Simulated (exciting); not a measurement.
Consider AlBO3, space group R-3c.

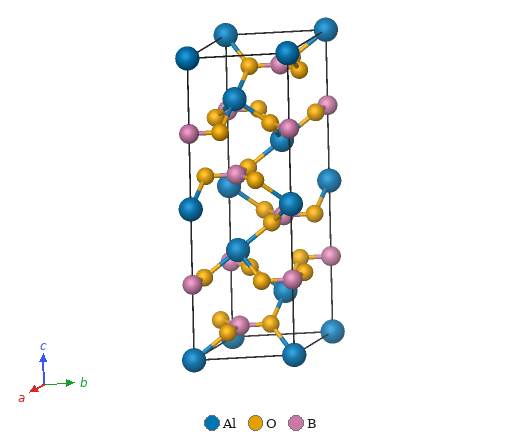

The structure (aluminium blue, oxygen orange, boron pink). Bonds to atoms that aren't drawn are left out. Some periodic images of atoms are drawn too.

```cif
data_structure
_symmetry_space_group_name_H-M 'P 1'
_symmetry_Int_Tables_number 1
_cell_length_a 5.2568
_cell_length_b 5.2568
_cell_length_c 5.2568
_cell_angle_alpha 50.248
_cell_angle_beta 50.248
_cell_angle_gamma 50.248
_cell_volume 79.06
loop_
_atom_site_label
_atom_site_type_symbol
_atom_site_fract_x
_atom_site_fract_y
_atom_site_fract_z
_atom_site_occupancy
Al1 Al 0.50000 0.50000 0.50000 1
Al2 Al 0.00000 0.00000 0.00000 1
O3 O 0.44098 0.75000 0.05902 1
O4 O 0.75000 0.05902 0.44098 1
O5 O 0.05902 0.44098 0.75000 1
O6 O 0.55902 0.25000 0.94098 1
O7 O 0.25000 0.94098 0.55902 1
O8 O 0.94098 0.55902 0.25000 1
B9 B 0.75000 0.75000 0.75000 1
B10 B 0.25000 0.25000 0.25000 1
```

Absorber: atom 9, with 3 O at 1.38 Å (trigonal planar, site symmetry 32). Method: exciting, all-electron LAPW+lo, LDA, exchange and screened direct term (singlet BSE), 3×3×3 shifted k points, 28 conduction bands, |G+q| up to 3 bohr⁻¹, full RPA screening with nempty = 55, Lorentzian half width 0.45 eV.

Q: What does the B K spectrum look like, and is there a bound core exciton?

Bound core exciton? Yes on this mesh: the first bright state (over 5 % of the brightest) lies at -5.02 eV from the Kohn–Sham onset and at -5.09 eV from the lowest bare transition of its own mesh; weaker or dark states reach down to -5.50 eV. Maxima (height): -5.0 eV (1.00), 2.8 eV (0.47) and 8.7 eV (0.18).

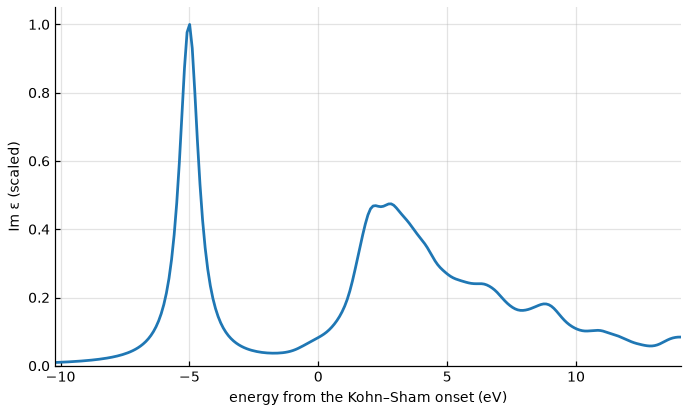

Energy from the Kohn–Sham onset, core level to the lowest empty state found on the meshes used; Im ε in relative units.

With 27 k points the binding energies are rough, and fine structure above the first lines is partly noise of the mesh. Exchange and the short-range direct term aren't converged in the kernel cutoff. The zero comes from the unshifted 3×3×3 ground-state mesh; it is exact only where the band minimum lies on that mesh. The Kohn–Sham onset, 176 eV, is no photon energy (tabulated edge of the element: 188 eV): the scale needs a rigid shift. No quasiparticle correction widens the gap or stretches the bands. Vibrations and energy-dependent lifetimes are left out. The structure is a published determination, not relaxed.

Wall times in the study that this comes from, which may hold more runs than are used here (exciting, LDA, LAPW, AlBO3, 10 atoms, k-mesh 3×3×3), all on 2 MPI ranks of Arm Neoverse V1, shared host:

| run | empty bands | runs | wall time |
| --- | --- | --- | --- |
| SCF | – | 2 | 3.1 to 3.9 min each |
| core-level BSE | 28 | 1 | 26 min |

Each time is that of one step. Some steps read the files of earlier runs, which need not all be listed here.

[Banner, clock and machine lines of the logs are left out without a mark of their own.]

[Logs are printed without paths, hosts, clocks, repeated set-up lines and the standing remarks that a program may print on its own settings, such as how far it seeks lower states.]

[Hosts, paths, dates, database ids (printed as entryN), source tags and the programs' standing remarks are cut or masked in the printed files.]
